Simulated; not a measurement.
# The substitutional impurity Sn_C in MgB2C2 (Pnnm) at charge −1, part 2 of 2

Aim: the structure, spin and electronic states of Sn_C in MgB2C2 (Pnnm) with charge −1. The model is a cell of 80 host atoms with 1 C taken out and 1 Sn put in.

Plane-wave PAW DFT, PBEsol; relaxation and single points of a defect supercell at fixed charge in a uniform background.

So far: The starting structure; Relaxation, PBEsol.

## Step 2: Relaxation, PBEsol (continued)

Level of this step: plane-wave PAW DFT, PBEsol; relaxation of all atoms of a defect supercell at fixed charge in a uniform background.

The steps of the relaxation:

```
step  energy less that of the first step (eV)  largest force component (eV/Å)
   1                                   0.0000                         27.1683
   2                                 -13.1661                         10.8915
   3                                 -18.9886                          2.1279
   4                                 -19.6817                          1.4077
   5                                 -20.1242                          0.8963
   6                                 -20.4906                          0.6310
   7                                 -20.8360                          0.4765
   8                                 -21.1027                          0.3372
   9                                 -21.1658                          0.5557
  10                                 -21.1952                          0.2260
  11                                 -21.1131                          0.4109
  12                                 -21.2097                          0.0424
  13                                 -21.2084                          0.1154
  14                                 -21.2111                          0.0127
```

Relaxation steps 11, 13 were tried and not accepted.

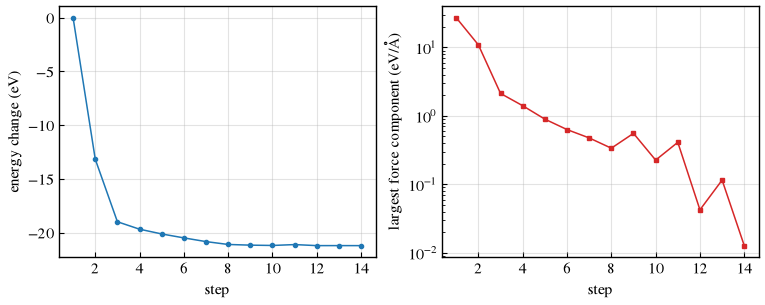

Energy and largest force along the relaxation.

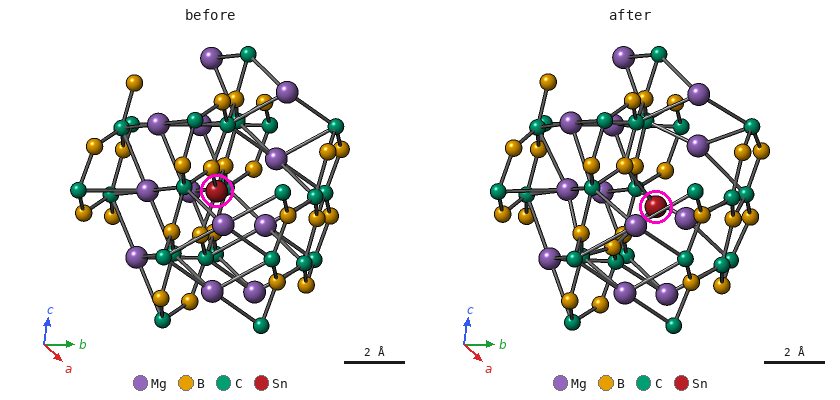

Before and after: the atoms that start within 5 Å of the centre. Sn55, which moves most, is ringed if it is among them.

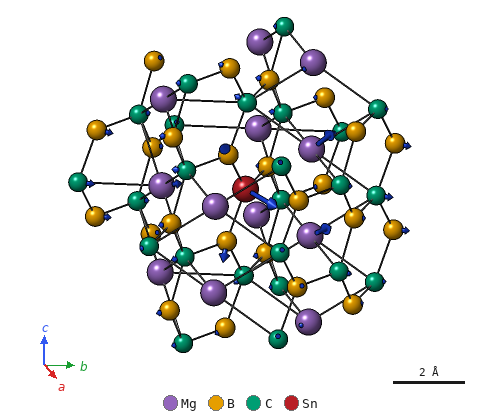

Displacements in the relaxation from the typed sites near the centre, exaggerated, the mean shift taken out; the longest in the cell stands for 1.18 Å.

The atoms that moved most (Å, from the sites as typed, ahead of the random displacement, the mean shift of all atoms taken out):

```csv
atom,dx,dy,dz,length
Sn55,0.379,1.115,0.056,1.179
Mg64,-0.802,-0.044,0.061,0.806
Mg44,-0.677,-0.010,-0.084,0.683
B72,0.269,0.072,0.316,0.421
B52,0.258,0.117,-0.268,0.390
Mg42,-0.233,0.166,-0.002,0.286
C54,-0.113,0.218,-0.009,0.246
B69,-0.095,0.203,-0.026,0.225
```

The largest force component ends at 0.0127 eV/Å, within the tolerance of 0.02 eV/Å. The energy fell by 21.21 eV, counted from the randomly displaced start.

Neighbours of Sn55 at the end:

```
atom  distance (Å)
 B72         2.090
 B52         2.114
 B45         2.418
Mg44         2.596
Mg64         2.617
 B48         2.634
 B70         2.855
 C80         2.885
 B50         2.919
```

## Step 3: Single point on the relaxed structure

This run also reports how far each state near the gap is spread, and the spin density at the nuclei.

Input file qm1_M1.point/input.yaml:

```yaml
crystal:
  checkpoint: "../qm1_M1.relax.run"
  host: checkpoint
total_charge: -1
basis:
  ecutwfc: 420
  xc_grid: 2
hamiltonian:
  xc: pbesol
kpoints:
  mp_grid: { grid: [1, 1, 1], shift: [0.25, 0.25, 0.25] }
magnetization:
  spin_polarized: true
  initial_magnetization: 1
  spin_locking: { lock_magnetization: hard }
scf:
  occupations: { method: fixed }
  max_iter: 80
output:
  forces: true
  eigenvalues: true
  charged_corrections:
    epsilon: [10.49, 6.47, 9.37]
    static_epsilon: [15.98, 10.31, 13.23]
    defect_position: [0.497092, 0.282568, 0.625]
  eigenstates: { localisation: true }
  populations: true
  efg: {}
  band_densities: [{ bands: [v1, v1] }, { bands: [c1, c1] }]
  write_density: true
  write_potential: true
  volumetric_format: npy
checkpoint:
  read: "../qm1_M1.relax.run"
  write: "../qm1_M1.point.run"
  compress: false
  write_wavefunctions: false
  write_every: 100000
```

Command:

```bash
$ dft run input.yaml --threads 2 --pin off --max-ram 3768MiB --backend cpu --events-out ev --progress --plain --runs-dir out
```

Numbers of over 12 decimals in the logs are rounded to 6 here.

What it wrote:

```text
[...]
crystal.checkpoint: the structure is that of <dir>, a `relax` run, at its step 14: its result, under pbesol at a charge of -1 e; 80 atoms read, 0 with a starting moment; crystal.structure_sha256 for this input is
Sn: output.efg is read without spin–orbit coupling, which moves field gradients at and beside such atoms by some per cent and up to a factor of two; PAW files take it under magnetization.noncollinear and magnetization.spin_orbit
[...]
Crystal: 80 atoms, lattice volume = 732.606 Å³
Basis set: ecut = 420 eV, 14317 PW (Γ), exchange–correlation on 120×120×150 points (8 copies of the dense FFT grid, shifted against one another)
Bands: 278, of which v1, the nominal top of the filled ones, is band 198 counted from 1 (197 counted from 0)
Symmetry: 1 space group operations
[...]
k-points: 1
[...]
Stability of the state it starts from, as read at its close in the collinear treatment: not read negative (Ritz values of 1 − χ₀K, real part plus size of imaginary part, from 1.1 to 1.4, by its mixing steps under no symmetry); [...]
Starting moments: Σ|m| = 1 μB on 80 of 80 sites; this step starts from the density that it was given
[...]
SCF iter   1: F=—  HF=-49070.273777 eV  |F-HF|=—  |Δ(HF+E_count)|=         —  Δρ=7.27e-7 (↑7.27e-7 ↓7.14e-7)  dr2=2.10e-8  dr2_m=2.03e-10  M=1.000 μB ∫|m|=1.169 μB  β_m=0.30  ethr=1.68e-11  ⟨swp⟩=3.5  Hψ=1315  notcnv=0
[...]
SCF iter   2: F=-49070.273777 eV  HF=-49070.273777 eV  |F-HF|=1.27e-9  |Δ(HF+E_count)|=  5.68e-10  Δρ=5.34e-7 (↑5.34e-7 ↓5.25e-7)  dr2=9.42e-9  dr2_m=1.28e-10  M=1.000 μB ∫|m|=1.169 μB  ethr=5.32e-12  ⟨swp⟩=6.0  Hψ=2280  notcnv=0
SCF 1 converged in 2 iterations: F = -49070.273777 eV  dr2 = 9.42e-9
[...]
SCF converged after 2 iterations
[...]
Magnetization: 1.0000 μB (198.0000 up, 197.0000 down)
Absolute magnetization: 1.1704 μB (∫|ρ↑−ρ↓|, with the PAW one-centre terms)
[...]
Per-site moments (μB) at R_I (Å): [(0.00148097, 0.954777), (0.00224098, 0.957723), (0.00236065, 0.958708), [... 77 left out ...]
Free energy (F): -49070.273777 eV
[...]
Internal energy: -49070.273777 eV  (E = F + TS)
E sigma→0 (E₀):  -49070.273777 eV
Fermi energy:    9.628878 (↑ 9.628878, ↓ 8.716207) eV
[...]
--- Forces (eV/Å), atoms counted from 1 ---
  atom   1  Mg    -0.00208252    -0.00258654    -0.00112902
  atom   2  Mg    -0.00107424    -0.00080930     0.00157017
  [... 32 atoms left out ...]
  atom  35  C     -0.00092213    -0.00249308    -0.00135701
  [... 6 atoms left out ...]
  atom  42  Mg     0.00052275     0.00026160    -0.00128651
  [... 1 atom left out ...]
  atom  44  Mg    -0.00010786     0.00064051    -0.00208343
  atom  45  B      0.00245369     0.00228099    -0.00161870
  [... 6 atoms left out ...]
  atom  52  B     -0.00233008    -0.00104660     0.00241124
  [... 2 atoms left out ...]
  atom  55  Sn     0.01114329    -0.01094654     0.00873814
  [... 1 atom left out ...]
  atom  57  C     -0.00152553     0.00169503    -0.00112124
  [... 6 atoms left out ...]
  atom  64  Mg    -0.00330433     0.00199636     0.00305851
  [... 7 atoms left out ...]
  atom  72  B      0.00208006     0.00348539    -0.01271974
  [... 4 atoms left out ...]
  atom  77  C     -0.00273181     0.00359251    -0.00138164
  [... 3 atoms left out ...]
  max |Σ_I F_I| component: 1.09e-5 eV/Å
--- PAW observables at the nuclei: V_zz in 10²¹ V/m², potentials from the cell's mean, atoms counted from 1 ---
  [... 68 lines on atoms farther from the defect left out ...]
  atom  35  C  V_zz =    +2.512164   η = 0.3658   by run symmetry: allowed
            electrostatic potential = -416.236769 V   contact ρ = 860.040982 e/Å³   contact ρ_s (e/Å³): all electrons -0.001466, valence -0.004309
  [... 12 lines on atoms farther from the defect left out ...]
  atom  42  Mg V_zz =    -0.305374   η = 0.3211   by run symmetry: allowed
[...]
atom  44  Mg V_zz =    -2.534091   η = 0.6760   by run symmetry: allowed
[...]
atom  45  B  V_zz =    +2.205385   η = 0.8036   by run symmetry: allowed
[...]
atom  52  B  V_zz =    +2.809988   η = 0.5566   by run symmetry: allowed
[...]
atom  55  Sn V_zz =   +34.248600   η = 0.7775   by run symmetry: allowed
[...]
atom  57  C  V_zz =    +1.875310   η = 0.2639   by run symmetry: allowed
[...]
atom  64  Mg V_zz =    -2.707240   η = 0.6247   by run symmetry: allowed
[...]
atom  72  B  V_zz =    +2.952417   η = 0.4963   by run symmetry: allowed
[...]
atom  77  C  V_zz =    +1.767905   η = 0.3439   by run symmetry: allowed
[...]
F Makov-Payne    = n/a  (the rows are of the electrons' constant alone; dft place-levels tells what screens the charge)
[...]
--- Band table (eV) ---
[...]
--- Löwdin populations: 80 sites ---
  site symbol       q [e]    m [muB]
     0     Mg      8.3161     0.0002
     1     Mg      8.3117     0.0004
  [... 32 atoms left out ...]
    34      C      4.5941    -0.0047
  [... 6 atoms left out ...]
    41     Mg      8.3497     0.0003
  [... 1 atom left out ...]
    43     Mg      8.3523     0.0058
    44      B      3.3894     0.0381
  [... 6 atoms left out ...]
    51      B      3.3248     0.0176
  [... 2 atoms left out ...]
    54     Sn     13.8024     0.0179
  [... 1 atom left out ...]
    56      C      4.6666    -0.0072
  [... 6 atoms left out ...]
    63     Mg      8.3537     0.0026
  [... 7 atoms left out ...]
    71      B      3.3225     0.0027
  [... 4 atoms left out ...]
    76      C      4.6747    -0.0011
  [... 3 atoms left out ...]
  spilling = 0.005327 (of n_electrons = 395.000000)
--- Band densities, each state counted as filled ---
  window                                       electrons  max residual (eV)  cut levels
  bands: [v1, v1]                    1.000000 + 1.000000             8.4e-6           0
  bands: [c1, c1]                    1.000000 + 1.000000             2.9e-5           0
```

Wall time 54 s (2 threads of Arm Neoverse V1, shared host); peak memory 2.1 GiB; 1.8 min of CPU time.

States next to the filling edge at the first k-point, on the run's own zero (eigenstates.tsv). The participation number counts the atoms that a state is spread over, of 80; bands count from 0.

```csv
spin,band,energy (eV),occupation,participation,largest share on,share
down,191,7.703,1.00,36.7,C17,0.07
down,192,7.912,1.00,57.0,Sn55,0.04
down,193,7.959,1.00,36.0,C60,0.04
down,194,8.460,1.00,29.4,Sn55,0.11
down,195,8.523,1.00,27.5,Sn55,0.11
down,196,8.716,1.00,22.9,Sn55,0.11
down,197,9.729,0.00,54.0,B32,0.04
down,198,9.870,0.00,41.7,B5,0.06
down,199,9.991,0.00,53.0,B45,0.05
down,200,10.190,0.00,45.3,B11,0.06
down,201,10.344,0.00,53.2,B29,0.06
up,192,7.901,1.00,56.5,Sn55,0.04
up,193,7.952,1.00,35.2,C60,0.04
up,194,8.436,1.00,28.4,Sn55,0.11
up,195,8.507,1.00,29.7,Sn55,0.10
up,196,8.691,1.00,23.5,Sn55,0.11
up,197,9.629,1.00,52.1,B32,0.04
up,198,9.821,0.00,41.9,B5,0.06
up,199,9.925,0.00,53.2,B45,0.05
up,200,10.133,0.00,45.8,B11,0.06
up,201,10.297,0.00,53.8,B29,0.06
up,202,10.461,0.00,47.5,B72,0.06
```

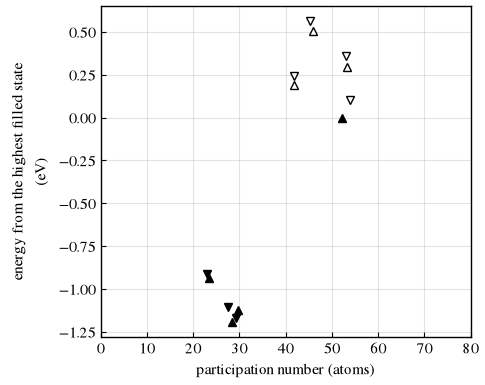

States next to the filling edge at the first k-point: energy against spread. Filled marks are occupied, open marks empty; triangles up and down are the spins.

Under PBEsol at one point at (¼, ¼, ¼), the highest filled state is spin up, spread over 52 of 80 atoms, and the lowest empty one, 0.10 eV above it, is spin down, spread over 54 of 80 atoms.

Valence electrons by atom (Löwdin), nearest atoms first, with the excess over far atoms of the same element, which can also hold differences between inequivalent host sites (the log counts sites from 0):

| atom | distance from the centre (Å) | electrons | excess |
| --- | --- | --- | --- |
| Sn55 | 1.18 | 13.802 | - |
| B45 | 1.53 | 3.389 | 0.234 |
| B52 | 1.95 | 3.325 | 0.169 |
| B72 | 2.00 | 3.322 | 0.167 |
| Mg42 | 2.13 | 8.350 | 0.033 |
| C57 | 2.66 | 4.667 | 0.016 |
| C77 | 2.68 | 4.675 | 0.024 |
| Mg44 | 2.72 | 8.352 | 0.036 |

The atoms' spheres hold 0.25 of the 1 μB, none over 0.02 μB.

Contact couplings A = (2/3) μ0 ge μB gN μN ρs / (2S h), for each element's most abundant magnetic isotope:

```csv
atom,isotope,distance from the centre (Å),contact spin density (e/Å³),A (MHz)
Sn55,119Sn,1.18,0.246,-61.2
Mg44,25Mg,2.72,0.164,-6.7
B65,11B,3.18,0.0286,6.1
B25,11B,3.16,0.0258,5.5
B32,11B,4.28,0.0254,5.4
C80,13C,3.94,0.0265,4.4
B27,11B,4.60,0.0203,4.3
C75,13C,2.88,0.0255,4.2
B70,11B,3.94,0.0196,4.2
C15,13C,5.52,-0.0228,-3.8
```

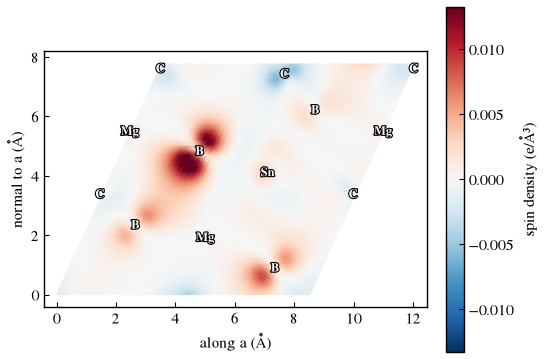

Spin density in the ab plane at fractional z = 0.625, through the centre, with atoms of Mg and B and C and Sn within 0.45 Å of it.

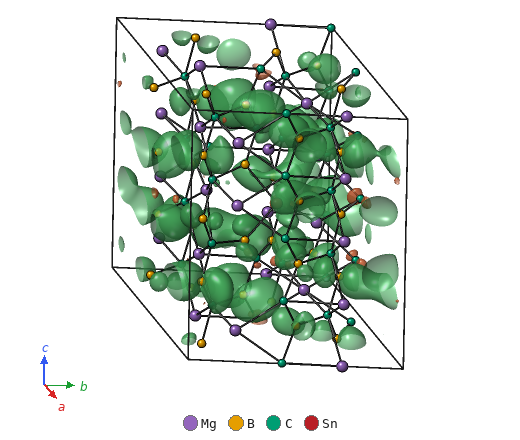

Surfaces of spin density = ±0.0037 e/Å³, which hold about 50 % of the integral of its size. The two colours are the two signs.

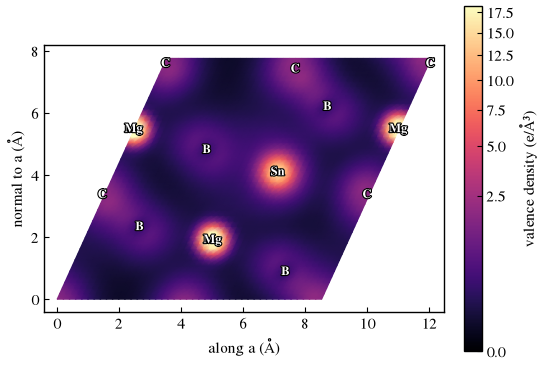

Valence density in the ab plane at fractional z = 0.625, through the centre, with atoms of Mg and B and C and Sn within 0.45 Å of it. It is the smooth field of the valence electrons, not physical close to the nuclei. The colour scale is stretched toward low values.

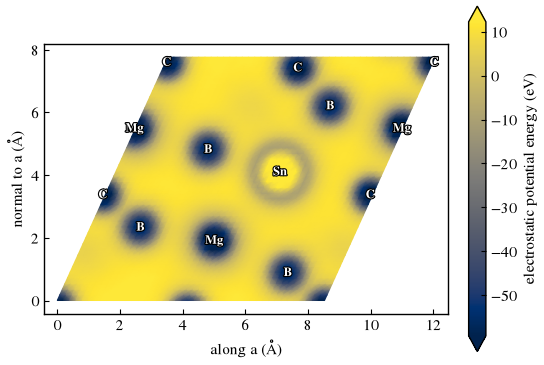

Electrostatic potential energy in the ab plane at fractional z = 0.625, through the centre, with atoms of Mg and B and C and Sn within 0.45 Å of it. With pseudopotentials it is smooth inside the atoms' cores, unlike the true potential.

From the caveats of place-levels on the PBEsol run of this state at one point at (¼, ¼, ¼), each cut to its opening words:

- charge −1 (1 μB): how wide its charge is, is not read beside other atoms or cores, and a band state would take no correction
- charge −1 (1 μB): the far atoms show a dipole or second moment of the defect's charge, for which the correction takes or leaves out 0.239 eV: further moments aren't read, and [...]

## Step 4: Results

```json
{
  "charge": "−1",
  "total moment": "1.00 μB, locked in the input",
  "energy gained in the first finished relaxation of this state as set up": "21.21 eV, from the randomly displaced start",
  "largest displacement from the ideal sites": "1.18 Å",
  "neighbours of Sn55": "B 2.09, B 2.11, B 2.42, Mg 2.60, Mg 2.62, B 2.63 Å",
  "move of Sn55 off its site": "1.18 Å",
  "highest filled state at the first k-point": "spin up, spread over 52 of 80 atoms",
  "lowest empty state at the first k-point": "0.10 eV above it, spin down, spread over 54 of 80 atoms"
}
```

**Reading.** At charge −1 the cell relaxes by 21.21 eV from its start (a figure that depends in part on that start) in its first finished relaxation; after the last one (PBEsol) atoms stand up to 1.18 Å from the ideal sites; at the first k-point the highest filled state is spread over 52 of 80 atoms and the lowest empty one lies 0.10 eV above it. place-levels (PBEsol) holds charge −1 at 1 μB, and puts (0/−1) at 1.21 eV above the valence top, with a gap of 1.22 eV. The energy fell by 21.211 eV from the randomly displaced start; against the sites as typed, Sn55 ends farthest off, by 1.18 Å, once the mean shift is taken out. Sn55 ends 1.18 Å from where it was put, so the defect's name tells the start alone. Under PBEsol the spin or a carrier reads as spread out; as far as it is, those hyperfine couplings shrink as the cell grows and aren't those of a centre alone. Keep in mind: one k-point off the zone centre stands for the whole zone; the images are only 8.5 Å apart; PBEsol makes the gap too small and tends to spread out bound carriers; spin–orbit coupling, which can matter with heavy atoms, is left out.

[Logs are printed without paths, hosts, clocks, repeated set-up lines and the standing remarks that a program may print on its own settings, such as how far it seeks lower states.]

[Hosts, paths, dates, database ids (printed as entryN), source tags and the programs' standing remarks are cut or masked in the printed files.]

[A defect's name tells the site on which it was built; relaxed atoms can leave that site.]

[For some hosts the program warned that the k-mesh of the response run may be too coarse for force constants and the static dielectric constant; such warnings are not shown here.]
